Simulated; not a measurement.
**TlCl: band edges, effective masses and transport**

How do electrons and holes move in TlCl? Find the band edges, their curvature and the transport coefficients against doping.

Method: DFT LDA, scalar-relativistic, plane waves, norm-conserving pseudopotentials.

The database entry behind the starting cell differs from later determinations by our own check (0.1 to 0.3 % short, probably kX units), so it need not match the best structure at ambient conditions.

## 1. Set-up

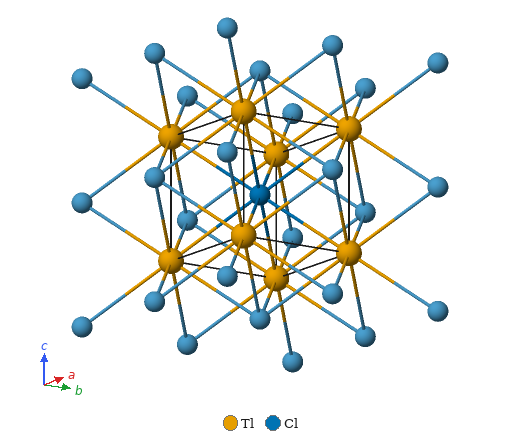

The starting structure, seen from a free direction (thallium orange, chlorine blue). Some periodic images of atoms are drawn too.

## 2. A first look on a coarse mesh

A cheap first run: it tells metal from semiconductor and sets the mesh and the occupations of what follows.

Input file input.yaml:

```yaml
crystal:
  lattice:
    - [3.834, 0.0, 0.0]
    - [0.0, 3.834, 0.0]
    - [0.0, 0.0, 3.834]
  atoms:
    - { symbol: Tl, position: [0.0, 0.0, 0.0] }
    - { symbol: Cl, position: [0.5, 0.5, 0.5] }
kpoints:
  mp_grid: { grid: [6, 6, 6] }
hamiltonian:
  xc: lda
  pseudopotentials: { kind: nc }
scf:
  occupations: { method: gaussian, width: 0.1 }
output:
  forces: true
  stress: true
  eigenvalues: true
```

The run is started by

```bash
dft run input.yaml --threads 4 --pin off --max-ram 9216MiB --backend cpu --events-out ev --progress --plain --runs-dir out
```

Numbers of over 12 decimals in the logs are rounded to 6 here.

What it wrote:

```text
Engine: dft, x86_64-unknown-linux-gnu
Pseudopotentials: kind: nc
Pseudopotential: Tl, nc, valence charge 13, recommended cutoff 843.552974 eV (normal), Tl.nc.paw (PseudoDojo's, or run here from an input of PseudoDojo's)
Pseudopotential: Cl, nc, valence charge 7, recommended cutoff 761.918815 eV (normal), Cl.nc.paw (PseudoDojo's, or run here from an input of PseudoDojo's)
Functional definition: SPW92
  exchange = slater_x
  correlation = pw_c
Crystal: 2 atoms, lattice volume = 56.358 Å³
Basis set: ecut = 843.552974 eV, 3119 PW (Γ)
Bands: 14, of which v1, the nominal top of the filled ones, is band 10 counted from 1 (9 counted from 0)
Symmetry: 48 space group operations
Space group: Pm-3m (ITA 221), of the structure as read, at distance tolerance 3.8e-5 Å
k-points: 20 of 216
Non-local potential: Tl, projectors of the file, l = 0: 2, l = 1: 2, l = 2: 2
Non-local potential: Cl, projectors of the file, l = 0: 2, l = 1: 2, l = 2: 2
Initial density: superposition of atomic densities (chi_scale 0.1, normalization cell, long waves kept (reshape's long-wave potential 0.00 eV rms))
Initial wavefunctions: pseudopotential atomic-orbital guess
Functional: x = slater, c = lda
SCF iter   1: F=—  HF=-2099.786596 eV  |F-HF|=—  |Δ(HF+E_count)|=         —  Δρ=4.63e-2  dr2=2.11e0  ethr=3.10e-3  ⟨swp⟩=6.7  Hψ=1821  notcnv=0
preconditioner: auto → none  [insulator: Δε(μ)=1.146 eV  Ē_g=13.771 eV  σ=0.100 eV  W_gap=1.00  n_scr=6 (ndim 8)  ℏωp=22.1 eV  f_vac=0.000  D(μ)=0.00/eV (n_scr^D=0)  ε∞_Penn≈3.6]
SCF iter   2: F=—  HF=-2099.162311 eV  |F-HF|=—  |Δ(HF+E_count)|=   6.24e-1  Δρ=1.80e-2  dr2=3.18e-1  ethr=3.10e-3  ⟨swp⟩=3.1  Hψ=798  notcnv=0
SCF iter   3: F=—  HF=-2099.058488 eV  |F-HF|=—  |Δ(HF+E_count)|=   1.04e-1  Δρ=3.85e-3  dr2=6.51e-3  ethr=1.59e-3  ⟨swp⟩=3.0  Hψ=592  notcnv=0
SCF iter   4: F=—  HF=-2099.057072 eV  |F-HF|=—  |Δ(HF+E_count)|=   1.42e-3  Δρ=1.15e-3  dr2=4.93e-4  ethr=3.26e-5  ⟨swp⟩=2.5  Hψ=523  notcnv=0
SCF iter   5: F=—  HF=-2099.057015 eV  |F-HF|=—  |Δ(HF+E_count)|=   5.71e-5  Δρ=1.31e-4  dr2=7.58e-6  ethr=2.47e-6  ⟨swp⟩=2.8  Hψ=452  notcnv=0
SCF iter   6: F=—  HF=-2099.057014 eV  |F-HF|=—  |Δ(HF+E_count)|=   1.22e-6  Δρ=2.84e-5  dr2=4.30e-7  ethr=3.79e-8  ⟨swp⟩=2.1  Hψ=459  notcnv=0
SCF iter   7: F=-2099.057013 eV  HF=-2099.057013 eV  |F-HF|=3.21e-9  |Δ(HF+E_count)|=   1.69e-7  Δρ=2.15e-6  dr2=4.02e-9  ethr=5.00e-10  ⟨swp⟩=7.9  Hψ=1668  notcnv=0
SCF 1 converged in 7 iterations: F = -2099.057013 eV  dr2 = 4.02e-9
SCF converged after 7 iterations
Free energy (F): -2099.057013 eV
Harris-Foulkes:  -2099.057013 eV  (|F-HF|=3.21e-9)
Internal energy: -2099.057013 eV  (E = F + TS)
E sigma→0 (E₀):  -2099.057013 eV
Fermi energy:    6.002686 eV
--- Per-component energies (eV) ---
  E_band       = -40.675888
  E_kinetic    = 1003.577861
  E_local      = -1180.817125  (includes V_loc(G=0)·N_el)
  E_nonlocal   = -225.276565
  E_hartree    = 374.943153
  E_xc         = -635.870486
  E_vxc        = -388.046137  (∫ρ·V_xc dr)
  E_ewald      = -1435.613851
  E_smearing   = -0.000000  (= −TS)
  E_closure    = 0.000000  (closes the sum)
  Σ components = -2099.057013   (vs F -2099.057013, Δ=0.00e0)
--- Forces (eV/Å), atoms counted from 1 ---
  atom   1  Tl    -0.00000000     0.00000000    -0.00000000
  atom   2  Cl     0.00000000     0.00000000     0.00000000
  max |Σ_I F_I| component: 1.71e-30 eV/Å
--- Stress (GPa, compression-positive) ---
       -3.179339       0.000000       0.000000
        0.000000      -3.179339      -0.000000
        0.000000       0.000000      -3.179339
  P = ⅓ Tr σ = -3.1793 GPa (-31.793 kbar)
--- Band table (eV; the first three rows and the last of 20) ---
  k-point 0: bands = [... 6 lower, 0.3648, 3.5661, 3.5661, 3.5661, 12.6750, 12.6750, 12.7241, 12.7241]
  k-point 1: bands = [... 6 lower, 0.1354, 3.6725, 3.6725, 3.7714, 10.5386, 12.4045, 12.4045, 12.8448]
  k-point 2: bands = [... 6 lower, -0.2950, 3.8983, 3.8983, 4.4058, 8.2264, 11.7685, 11.7685, 13.2958]
  k-point 19: bands = [... 6 lower, 2.7755, 3.0692, 3.0692, 3.0692, 7.4061, 7.4061, 7.4061, 17.6749]
```

Wall time 3.7 s (4 threads of AMD EPYC (Zen 3), shared host); peak memory 0.34 GiB.

This step gave:

| Property | Result |
| --- | --- |
| free energy | -2099.0570 eV |
| pressure | -3.179 GPa |
| energy per atom | -1049.5285 eV |
| volume per atom | 28.18 Å³/atom |
| VBM k | 0, 0, -0.5 |
| CBM k | 0, 0, -0.5 |
| gap on the ground-state mesh | 1.870 eV |
| direct gap on the ground-state mesh | 1.870 eV |

The cell starts stretched (-3.2 GPa), and the mesh shows a gap of 1.87 eV.

## 3. Relaxation

Band edges move by tens of meV for each per cent of volume, so cell and ions are relaxed before anything is read from the bands.

input.yaml, the sections that differ from step 2:

```yaml
kpoints:
  mp_grid: { grid: [8, 8, 8] }
scf:
  occupations: { method: gaussian, width: 0.02 }
relax:
  adjacent_minimum: "off"
  f_tol: 0.005
  max_steps: 80
  cell: { stress_tol: 0.05 }
# crystal, hamiltonian, output: as in step 2
```

What it wrote:

```text
[...]
Crystal: 2 atoms, lattice volume = 56.358 Å³
Basis set: ecut = 843.552974 eV, 3119 PW (Γ)
Bands: 14, of which v1, the nominal top of the filled ones, is band 10 counted from 1 (9 counted from 0)
Symmetry: 48 space group operations
[...]
k-points: 35 of 512
[...]
SCF iter   1: F=—  HF=-2099.786893 eV  |F-HF|=—  |Δ(HF+E_count)|=         —  Δρ=4.62e-2  dr2=2.11e0  ethr=3.10e-3  ⟨swp⟩=7.0  Hψ=3228  notcnv=0
[...]
SCF iter   7: F=-2099.057441 eV  HF=-2099.057441 eV  |F-HF|=4.84e-8  |Δ(HF+E_count)|=   1.32e-7  Δρ=9.99e-6  dr2=5.95e-8  ethr=5.00e-10  ⟨swp⟩=8.0  Hψ=2839  notcnv=0
SCF 1 converged in 7 iterations: F = -2099.057441 eV  dr2 = 5.95e-8
relax step   1: F+E_penalty+E_count = -2099.05744078 eV  Δ(F+E_penalty+E_count) = +0.000e0 eV  max|allowed force component| = 1.801e-29 eV/Å  Δτ_max = 0.0000 Å  P = -3.187 GPa  Ω = 56.358 Å³  (7 SCF iters, dr2 threshold 1.00e-7 eV, accepted)
Crystal: 2 atoms, lattice volume = 52.197 Å³
Basis set: ecut = 843.552974 eV, 2945 PW (Γ)
[...]
iter 1 solved again at ethr=6.53e-5 eV; its pass at ethr=3.10e-3 eV (dr2=1.31e-2 eV) is discarded
[...]
SCF iter   5: F=-2099.117462 eV  HF=-2099.117462 eV  |F-HF|=5.59e-9  |Δ(HF+E_count)|=   7.38e-7  Δρ=2.27e-5  dr2=1.23e-7  ethr=1.00e-9  ⟨swp⟩=8.4  Hψ=2940  notcnv=0
SCF 2 converged in 5 iterations: F = -2099.117462 eV  dr2 = 1.23e-7
relax step   2: F+E_penalty+E_count = -2099.11746218 eV  Δ(F+E_penalty+E_count) = -6.002e-2 eV  max|allowed force component| = 1.381e-30 eV/Å  Δτ_max = 0.0000 Å  P = -1.223 GPa  Ω = 52.197 Å³  energy of the carried Pulay correction = +5.873e-4 eV  (5 SCF iters, dr2 threshold 2.00e-7 eV, accepted)
Crystal: 2 atoms, lattice volume = 49.904 Å³
Basis set: ecut = 843.552974 eV, 2801 PW (Γ)
[...]
SCF iter   5: F=-2099.124459 eV  HF=-2099.124459 eV  |F-HF|=7.64e-9  |Δ(HF+E_count)|=   1.96e-7  Δρ=1.19e-5  dr2=3.10e-8  ethr=1.00e-9  ⟨swp⟩=7.9  Hψ=2759  notcnv=0
SCF 3 converged in 5 iterations: F = -2099.124459 eV  dr2 = 3.10e-8
relax step   3: F+E_penalty+E_count = -2099.12445887 eV  Δ(F+E_penalty+E_count) = -6.997e-3 eV  max|allowed force component| = 3.024e-30 eV/Å  Δτ_max = 0.0000 Å  P = +0.367 GPa  Ω = 49.904 Å³  energy of the carried Pulay correction = +9.307e-4 eV  (5 SCF iters, dr2 threshold 2.00e-7 eV, accepted)
[...]
relax step   4: F+E_penalty+E_count = -2099.12492763 eV  Δ(F+E_penalty+E_count) = -4.688e-4 eV  max|allowed force component| = 8.415e-30 eV/Å  Δτ_max = 0.0000 Å  P = +0.006 GPa  Ω = 50.372 Å³  energy of the carried Pulay correction = +8.594e-4 eV  (4 SCF iters, dr2 threshold 2.00e-7 eV, accepted)
[...]
SCF iter   5: F=-2099.124395 eV  HF=-2099.124395 eV  |F-HF|=2.73e-12  |Δ(HF+E_count)|=  3.41e-11  Δρ=2.25e-7  dr2=5.40e-12  ethr=1.00e-12  ⟨swp⟩=7.9  Hψ=2830  notcnv=0
SCF 5 converged in 5 iterations: F = -2099.124395 eV  dr2 = 5.40e-12
relax step   5: F+E_penalty+E_count = -2099.12439473 eV  Δ(F+E_penalty+E_count) = +5.329e-4 eV  max|allowed force component| = 1.367e-29 eV/Å  Δτ_max = 0.0000 Å  P = -0.011 GPa  Ω = 50.372 Å³  stress off target by 1.10e-2 GPa  SCF on the basis re-selected at this cell (its energy is not comparable with the rows above)  (5 SCF iters)
basis re-selected at this cell: Δ(F+E_penalty+E_count) = +5.329e-4 eV, ΔP = -0.017 GPa vs the last step (what re-selecting the basis moved, of the pressure what is left beyond the Pulay correction that the steps carried, after the strain that the cell walked since its last selection, with what the two solves' SCF thresholds leave and, on support functions, any second-order correction that the steps lacked; it is no measure of the basis error at this ecutwfc). The dense FFT grid was sized anew with the basis: this SCF ran on 36×36×36 points, the steps before it on 40×40×40, so part of this shift can come from that change (see relax.cell in the input reference). [rest of the remark cut]
SCF converged after 5 iterations
Free energy (F): -2099.124395 eV
[...]
Internal energy: -2099.124395 eV  (E = F + TS)
E sigma→0 (E₀):  -2099.124395 eV
Fermi energy:    7.541603 eV
[...]
--- Stress (GPa, compression-positive) ---
       -0.010971       0.000000       0.000000
        0.000000      -0.010971       0.000000
        0.000000       0.000000      -0.010971
  P = ⅓ Tr σ = -0.0110 GPa (-0.110 kbar)
--- Band table (eV; the first three rows and the last of 35) ---
  k-point 0: bands = [... 6 lower, 1.7492, 4.6831, 4.6831, 4.6831, 14.0396, 14.0396, 14.8276, 14.8276]
  k-point 1: bands = [... 6 lower, 1.5176, 4.7617, 4.7617, 4.8748, 12.9269, 14.1248, 14.5576, 14.5576]
  k-point 2: bands = [... 6 lower, 1.0238, 4.9594, 4.9594, 5.3836, 11.0662, 13.9307, 13.9307, 14.3630]
  k-point 34: bands = [... 6 lower, 4.1645, 4.1645, 4.1645, 4.5450, 8.6081, 8.6081, 8.6081, 19.9914]
--- Relaxed structure (4 steps of the walk, 4 accepted, 1 SCFs on fresh bases) ---
  F+E_penalty+E_count = -2099.12439473 eV   max|allowed force component| = 1.367e-29 eV/Å   (the final SCF, on the basis selected at the relaxed cell)
  cell:  # Å, volume = 50.3722 Å³
    - [3.693150, 0, 0]
    - [0, 3.693150, 0]
    - [0, 0, 3.693150]
  atoms:
    - { symbol: Tl, position: [0, 0, 0] }
    - { symbol: Cl, position: [0.500000, 0.500000, 0.500000] }
```

It took 29 s on 4 threads; peak memory 0.4 GiB.

The steps of the relaxation:

```tsv
step	energy less that of the first step (eV)	largest force component (eV/Å)	pressure (GPa)	volume (Å³)
1	0.0000	0.0000	-3.19	56.36
2	-0.0600	0.0000	-1.22	52.20
3	-0.0670	0.0000	0.37	49.90
4	-0.0675	0.0000	0.01	50.37
5*	-0.0670	0.0000	-0.01	50.37
```

Relaxation steps marked * repeat the geometry before them on a plane-wave basis chosen anew for their cell, so energy and pressure can jump there.

Forces are held to the 48 operations that the run works with; a distortion that breaks them can't arise in this run.

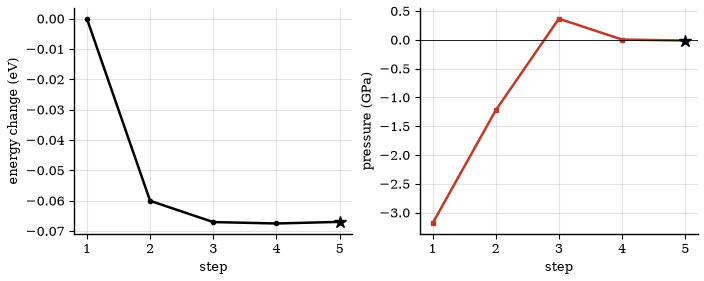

Energy and pressure along the relaxation. Stars mark steps on a basis chosen anew.

```tsv
conventional cell, symmetrised	before	after	change
a (Å)	3.834	3.693	-3.7 %
b (Å)	3.834	3.693	-3.7 %
c (Å)	3.834	3.693	-3.7 %
volume (Å³/atom)	28.18	25.19	-10.6 %
```

Final coordinates:

```xyz
2
Lattice="3.6932 0.0000 0.0000 0.0000 3.6932 0.0000 0.0000 0.0000 3.6932" Properties=species:S:1:pos:R:3 pbc="T T T"
Tl    0.0000    0.0000    0.0000
Cl    1.8466    1.8466    1.8466
```

Numbers from this step:

* free energy: -2099.1244 eV
* pressure: -0.01097 GPa
* energy per atom: -1049.5622 eV
* volume per atom: 25.19 Å³/atom
* gap on the ground-state mesh: 1.574 eV
* direct gap on the ground-state mesh: 1.574 eV

The relaxation ends with a pressure of -0.01 GPa.

## 4. Relaxation

This relaxation starts from the cell in which the run before ended, with a plane-wave basis chosen for that cell.

input.yaml: that of step 3 with these lines changed.

```diff
@@ -2,5 +2,5 @@
   lattice:
-    - [3.834, 0.0, 0.0]
-    - [0.0, 3.834, 0.0]
-    - [0.0, 0.0, 3.834]
+    - [3.6931502277, 0.0, 0.0]
+    - [0.0, 3.6931502277, 0.0]
+    - [0.0, 0.0, 3.6931502277]
   atoms:
```

What it wrote:

```text
[...]
Crystal: 2 atoms, lattice volume = 50.372 Å³
Basis set: ecut = 843.552974 eV, 2801 PW (Γ)
Bands: 14, of which v1, the nominal top of the filled ones, is band 10 counted from 1 (9 counted from 0)
Symmetry: 48 space group operations
[...]
k-points: 35 of 512
[...]
k-point 34: bands = [... 6 lower, 4.1645, 4.1645, 4.1645, 4.5450, 8.6081, 8.6081, 8.6081, 19.9914]
--- Relaxed structure (1 steps of the walk, 1 accepted, 1 SCFs on fresh bases) ---
[...]
cell:  # Å, volume = 50.3722 Å³
    - [3.6931502277, 0.0, 0.0]
    - [0.0, 3.6931502277, 0.0]
    - [0.0, 0.0, 3.6931502277]
  atoms:
    - { symbol: Tl, position: [0.0, 0.0, 0.0] }
    - { symbol: Cl, position: [0.5, 0.5, 0.5] }
[key lines of the parts left out:]
SCF converged after 5 iterations
Free energy (F): -2099.124395 eV
Fermi energy:    7.541604 eV
P = ⅓ Tr σ = -0.0110 GPa (-0.110 kbar)
```

Elapsed: 11 s, on 4 threads; peak memory 0.39 GiB; 24 s of CPU time.

Little changed from the start: no atom moved by 0.005 Å and no cell edge by 0.1 %.

## 5. Tight relaxation

The runs that follow take small differences, which need a base closer to rest than an ordinary relaxation gives.

input.yaml, the sections that differ from step 4:

```yaml
scf:
  occupations: { method: fixed }
relax:
  adjacent_minimum: "off"
  f_tol: 0.001
  max_steps: 60
  cell: { stress_tol: 0.01 }
# crystal, kpoints, hamiltonian, output: as in step 4
```

What it wrote:

```text
[...]
Crystal: 2 atoms, lattice volume = 50.372 Å³
Basis set: ecut = 843.552974 eV, 2801 PW (Γ)
Bands: 14, of which v1, the nominal top of the filled ones, is band 10 counted from 1 (9 counted from 0)
Symmetry: 48 space group operations
[...]
k-points: 35 of 512
[...]
k-point 34: bands = [... 6 lower, 4.1672, 4.1672, 4.1672, 4.5493, 8.6110, 8.6110, 8.6110, 19.9970]
--- Relaxed structure (2 steps of the walk, 2 accepted, 1 SCFs on fresh bases) ---
[...]
cell:  # Å, volume = 50.3592 Å³
    - [3.692833, 0.0, 0.0]
    - [0.0, 3.692833, 0.0]
    - [0.0, 0.0, 3.692833]
  atoms:
    - { symbol: Tl, position: [0, 0, 0.0] }
    - { symbol: Cl, position: [0.5, 0.5, 0.5] }
[key lines of the parts left out:]
SCF converged after 5 iterations
Free energy (F): -2099.124397 eV
Fermi energy:    6.758764 eV
P = ⅓ Tr σ = -0.0013 GPa (-0.013 kbar)
```

It took 14 s on 4 threads; peak memory 0.39 GiB; 32 s of CPU time.

Little changed from the start: no atom moved by 0.005 Å and no cell edge by 0.1 %.

This step gave:

```yaml
pressure: -0.001270 GPa
volume_per_atom: 25.18 Å³/atom
gap_on_the_ground_state_mesh: 1.573 eV
direct_gap_on_the_ground_state_mesh: 1.573 eV
```

## 6. Bands over the whole zone

Transport needs the bands over the whole zone. They are solved at fixed density on 14×14×14 points, with empty bands.

Input file input.yaml:

```yaml
crystal:
  lattice:
    - [3.6928334506, 0.0, 0.0]
    - [0.0, 3.6928334506, 0.0]
    - [0.0, 0.0, 3.6928334506]
  atoms:
    - { symbol: Tl, position: [0.0, 0.0, 0.0] }
    - { symbol: Cl, position: [0.5, 0.5, 0.5] }
kpoints:
  mp_grid: { grid: [8, 8, 8] }
  band_path:
    path:
      - [[0.0, 0.0, 0.0], [0.0, 0.5, 0.0], [0.5, 0.5, 0.0], [0.0, 0.0, 0.0], [0.5, 0.5, 0.5], [0.0, 0.5, 0.0]]
      - [[0.5, 0.5, 0.5], [0.5, 0.5, 0.0]]
    npoints: 8
hamiltonian:
  xc: lda
  pseudopotentials: { kind: nc }
scf:
  occupations: { method: gaussian, width: 0.01 }
  n_extra_bands: 8
output:
  eigenvalues: true
  boltztrap: { nscf_kmesh: [14, 14, 14] }
checkpoint:
  read: start.run
  write: ck
  compress: false
  write_wavefunctions: false
  write_every: 100000
```

What it wrote:

```text
[...]
Crystal: 2 atoms, lattice volume = 50.359 Å³
Basis set: ecut = 843.552974 eV, 2801 PW (Γ)
Bands: 18, of which v1, the nominal top of the filled ones, is band 10 counted from 1 (9 counted from 0)
Symmetry: 48 space group operations
[...]
k-points: 35 of 512
[...]
SCF iter   2: F=-2099.124397 eV  HF=-2099.124397 eV  |F-HF|=8.19e-12  |Δ(HF+E_count)|=   2.27e-7  Δρ=2.15e-7  dr2=1.07e-11  ethr=1.00e-12  ⟨swp⟩=7.3  Hψ=2808  notcnv=0
SCF 1 converged in 2 iterations: F = -2099.124397 eV  dr2 = 1.07e-11
NSCF: frozen V_eff on 50 k-points
[...]
SCF converged after 2 iterations
Free energy (F): -2099.124397 eV
[...]
Internal energy: -2099.124397 eV  (E = F + TS)
E sigma→0 (E₀):  -2099.124397 eV
Fermi energy:    7.545383 eV
[...]
--- Band table (eV; the first three rows and the last of 35) ---
  k-point 0: bands = [... 6 lower, 1.7526, 4.6858, 4.6858, 4.6858, 14.0429, 14.0429, 14.8327, 14.8327, ... 4 higher]
  k-point 1: bands = [... 6 lower, 1.5208, 4.7645, 4.7645, 4.8778, 12.9312, 14.1281, 14.5624, 14.5624, ... 4 higher]
  k-point 2: bands = [... 6 lower, 1.0264, 4.9622, 4.9622, 5.3869, 11.0704, 13.9351, 13.9351, 14.3661, ... 4 higher]
  k-point 34: bands = [... 6 lower, 4.1672, 4.1672, 4.1672, 4.5493, 8.6110, 8.6110, 8.6110, 19.9970, ... 4 higher]
```

Elapsed: 15 s, on 4 threads; peak memory 0.39 GiB; 41 s of CPU time.

Electronic bands along the path, in eV, zero at the Fermi level of the run; v1 is the highest filled band, c1 the lowest empty one:

```tsv
point	v4	v3	v2	v1	c1	c2	c3
Γ	-5.79	-2.86	-2.86	-2.86	6.50	6.50	7.29
X	-7.11	-2.28	-2.28	-0.79	0.79	5.56	5.56
M	-4.67	-4.67	-4.54	-2.26	4.05	4.05	7.33
Γ	-5.79	-2.86	-2.86	-2.86	6.50	6.50	7.29
R	-3.38	-3.38	-3.38	-3.00	1.07	1.07	1.07
X	-7.11	-2.28	-2.28	-0.79	0.79	5.56	5.56
jump to R	-3.38	-3.38	-3.38	-3.00	1.07	1.07	1.07
M	-4.67	-4.67	-4.54	-2.26	4.05	4.05	7.33
```

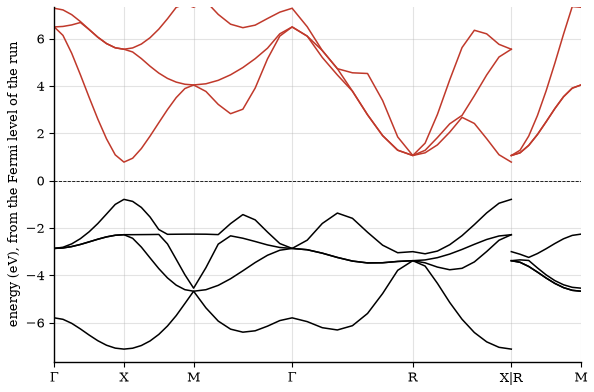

Electronic bands along the path; lines of filled and empty bands in two colours.

The path shows a direct gap of 1.57 eV (valence top at X, conduction bottom at X).

(Part 1 of 2 ends here.)

[Launcher and loader lines and one remark on files are left out of these logs.]

[Logs are printed without paths, hosts, clocks, repeated set-up lines and the standing remarks that a program may print on its own settings, such as how far it seeks lower states.]

[Hosts, paths, dates, database ids (printed as entryN), source tags and the programs' standing remarks are cut or masked in the printed files.]
